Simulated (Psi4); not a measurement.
# CH3Cl (chloromethane): M06-L/def2-TZVPP

Aim: the energy change on altering one bond length of CH3Cl (chloromethane) at M06-L/def2-TZVPP, from 2 runs. 

The results are computed with Psi4 1.11.

1 further run of the same task is left out (it didn't finish).

**Measured values to compare with.**

NIST CCCBDB quotes, for the gas: dipole moment 1.87 D.

The runs below are set against these values where they give the same quantity.

### Step 1. The system as given

CH3Cl: 5 atoms, total charge 0, spin state singlet. SMILES: `CCl`. The shape is that of a PBE0-D4/def2-TZVP optimisation.

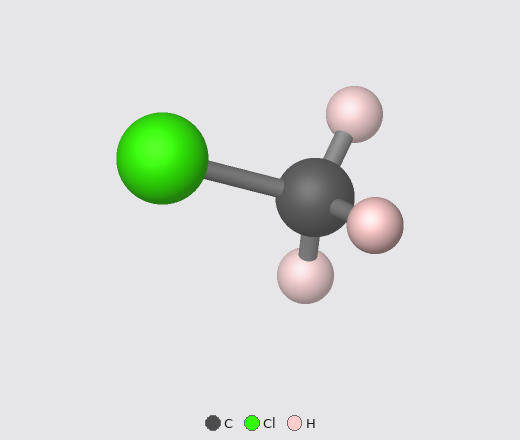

The structure, seen from a chosen angle (carbon dark grey, chlorine green, hydrogen pink).

### Step 2. Energy and forces at M06-L/def2-TZVPP

Input file job.py:

```python
import psi4

psi4.set_memory(1600000000)
psi4.set_num_threads(1)
psi4.set_output_file('psi4.out', False)

mol = psi4.geometry("""
0 1
C     -0.120900     0.010000     0.051300
Cl     1.469400    -0.290800    -0.672500
H     -0.284800    -0.715400     0.844700
H     -0.880000    -0.097100    -0.720100
H     -0.133800     1.019700     0.455100
symmetry c1
no_reorient
no_com
""")

options = {'basis': 'def2-TZVPP', 'puream': True, 'e_convergence': 1e-09, 'd_convergence': 1e-08, 'scf_type': 'pk', 'dft_radial_points': 99, 'dft_spherical_points': 590}
psi4.set_options(options)

e_tot, wfn = psi4.gradient("m06-l", return_wfn=True)
print('gradient / Eh bohr^-1')
print(e_tot.np.round(6))
print(f'energy = {wfn.energy():.10f} Eh')
```

Command:

```console
python job.py
```

psi4.out:

```text
[...]
  Running in c1 symmetry.
[...]
  Nuclear repulsion =   51.538287153676670
[...]
  Multiplicity = 1
[...]
  Nalpha       = 13
  Nbeta        = 13
[...]
    Number of basis functions: 115
[...]
   @RKS iter   1:  -499.93006082162879   -1.55222e-01   5.59439e-03 ADIIS/DIIS
[...]
   @RKS iter  10:  -500.12584268387451   -3.91083e-11   8.51693e-09 DIIS
[...]
    Orbital Energies [Eh]
    ---------------------
    Doubly Occupied:
       1A   -101.163752     2A    -10.105919     3A     -9.393640
       4A     -7.102630     5A     -7.092244     6A     -7.092244
       7A     -0.816482     8A     -0.641535     9A     -0.415939
      10A     -0.415916    11A     -0.387773    12A     -0.267233
      13A     -0.267227
[...]
  @RKS Final Energy:  -500.12584268387451
   => Energetics <=
    Nuclear Repulsion Energy =             51.5382871536766700
    One-Electron Energy =                -790.9552314052128850
    Two-Electron Energy =                 274.1033926808063370
    DFT Exchange-Correlation Energy =     -34.8122911131446742
    Empirical Dispersion Energy =           0.0000000000000000
    VV10 Nonlocal Energy =                  0.0000000000000000
    Total Energy =                       -500.1258426838745095
[...]
 Multipole Moments:
 ------------------------------------------------------------------------------------
     Multipole            Electronic (a.u.)      Nuclear  (a.u.)        Total (a.u.)
 ------------------------------------------------------------------------------------
 L = 1.  Multiply by 2.5417464519 to convert [e a0] to [Debye]
 Dipole X            :        -44.0450134           43.3801750           -0.6648384
 Dipole Y            :          8.9628779           -8.8371153            0.1257626
 Dipole Z            :         20.2297455          -19.9271620            0.3025835
 Magnitude           :                                                    0.7412039
[...]
  -Total Gradient:
     Atom            X                  Y                   Z
    ------   -----------------  -----------------  -----------------
       1        0.001401791052    -0.000317591735    -0.000579413422
       2       -0.000639034563     0.000126954974     0.000289618692
       3        0.000100641622    -0.001885245329     0.001732473687
       4       -0.001422445082    -0.000377855932    -0.002174221799
       5        0.000456711158     0.002443680348     0.000792584223
[...]
```

The script printed:

```text
gradient / Eh bohr^-1
[[ 0.001402 -0.000318 -0.000579]
 [-0.000639  0.000127  0.00029 ]
 [ 0.000101 -0.001885  0.001732]
 [-0.001422 -0.000378 -0.002174]
 [ 0.000457  0.002444  0.000793]]
energy = -500.1258426839 Eh
```

Wall time 57 s (1 thread of Intel Xeon Platinum 8259CL at 2.50GHz (Skylake/Cascade Lake), shared host); peak memory 0.68 GiB.

### Step 3. The distorted shape, same level

Input file calc.inp:

```
memory 1.6 GB

molecule system {
  0 1
  C     -0.038947     0.372715    -0.345416
  Cl     1.551353     0.071915    -1.069216
  H     -0.284800    -0.715400     0.844700
  H     -0.798047     0.265615    -1.116816
  H     -0.051847     1.382415     0.058384
  symmetry c1
}

set {
  puream true
  e_convergence 1e-09
  d_convergence 1e-08
  scf_type pk
  dft_radial_points 99
  dft_spherical_points 590
}

e_tot, wfn = gradient("m06-l/def2-TZVPP", return_wfn=True)
oeprop(wfn, "LOWDIN_CHARGES", "MULLIKEN_CHARGES", "DIPOLE", title="M06-L")
```

Command:

```console
psi4 calc.inp calc.out -n 1
```

calc.out (excerpt; [...] marks lines left out):

```text
[...]
  Running in c1 symmetry.
[...]
  Nuclear repulsion =   49.878094307413228
[...]
  Multiplicity = 1
[...]
  Nalpha       = 13
  Nbeta        = 13
[...]
    Number of basis functions: 115
[...]
   @RKS iter   1:  -499.83464981905604   -1.81337e-01   5.61994e-03 ADIIS/DIIS
[...]
   @RKS iter  12:  -500.04900379277774   -1.40972e-11   5.13620e-09 DIIS
[...]
  @RKS Final Energy:  -500.04900379277774
   => Energetics <=
    Nuclear Repulsion Energy =             49.8780943074132281
    One-Electron Energy =                -787.5246876885385063
    Two-Electron Energy =                 272.2681491233581710
    DFT Exchange-Correlation Energy =     -34.6705595350106037
    Empirical Dispersion Energy =           0.0000000000000000
    VV10 Nonlocal Energy =                  0.0000000000000000
    Total Energy =                       -500.0490037927777394
[...]
  -Total Gradient:
     Atom            X                  Y                   Z
    ------   -----------------  -----------------  -----------------
       1        0.001134863713     0.049828764092    -0.048060091281
       2        0.008573280603    -0.000789192488    -0.004688637864
       3       -0.010332283974    -0.062241781116     0.065706710421
       4        0.000417752475     0.006870046826    -0.006197815022
       5        0.000095089606     0.006366995196    -0.006722584242
[...]
 Multipole Moments:
 ------------------------------------------------------------------------------------
     Multipole            Electronic (a.u.)      Nuclear  (a.u.)        Total (a.u.)
 ------------------------------------------------------------------------------------
 L = 1.  Multiply by 2.5417464519 to convert [e a0] to [Debye]
 Dipole X            :          3.9417734           -4.4812708           -0.5394974
 Dipole Y            :         -0.3016668            0.5076751            0.2060083
 Dipole Z            :         -2.2158813            2.3626328            0.1467515
 Magnitude           :                                                    0.5958464
[...]
  Mulliken Charges: (a.u.)
   Center  Symbol    Alpha    Beta     Spin     Total
       1     C     3.09871  3.09871  0.00000 -0.19742
       2    CL     8.59274  8.59274  0.00000 -0.18547
       3     H     0.47304  0.47304  0.00000  0.05393
[...]
```

Run time: 67 s. Hardware: 1 thread of Intel Xeon Platinum 8259CL at 2.50GHz (Skylake/Cascade Lake), shared host; peak memory 0.68 GiB.

### Step 4. What came out

Level: M06-L/def2-TZVPP.

| quantity | value |
| --- | --- |
| first shape: total energy | -500.12584 Eh |
| first shape: dipole moment | 1.88 D |
| first shape: HOMO energy | -7.27 eV |
| first shape: LUMO energy | 0.20 eV |
| first shape: HOMO–LUMO gap | 7.47 eV |
| first shape: largest force on an atom | 0.135 eV/Å |
| distorted shape: total energy | -500.04900 Eh |
| distorted shape: dipole moment | 1.51 D |
| distorted shape: HOMO energy | -7.14 eV |
| distorted shape: LUMO energy | -1.44 eV |
| distorted shape: HOMO–LUMO gap | 5.70 eV |
| distorted shape: largest force on an atom | 4.684 eV/Å |
| energy change with the C1–H3 bond stretched from 1.087 to 1.631 Å | 2.091 eV |

What this shows: With the C1–H3 bond stretched from 1.087 to 1.631 Å the energy rises by 2.09 eV (48 kcal/mol). The first shape isn't relaxed at this level, so the change isn't measured from a minimum. The measured dipole moment is 1.87 D (NIST CCCBDB); the computed value is 0.01 D (0.7 %) too high.
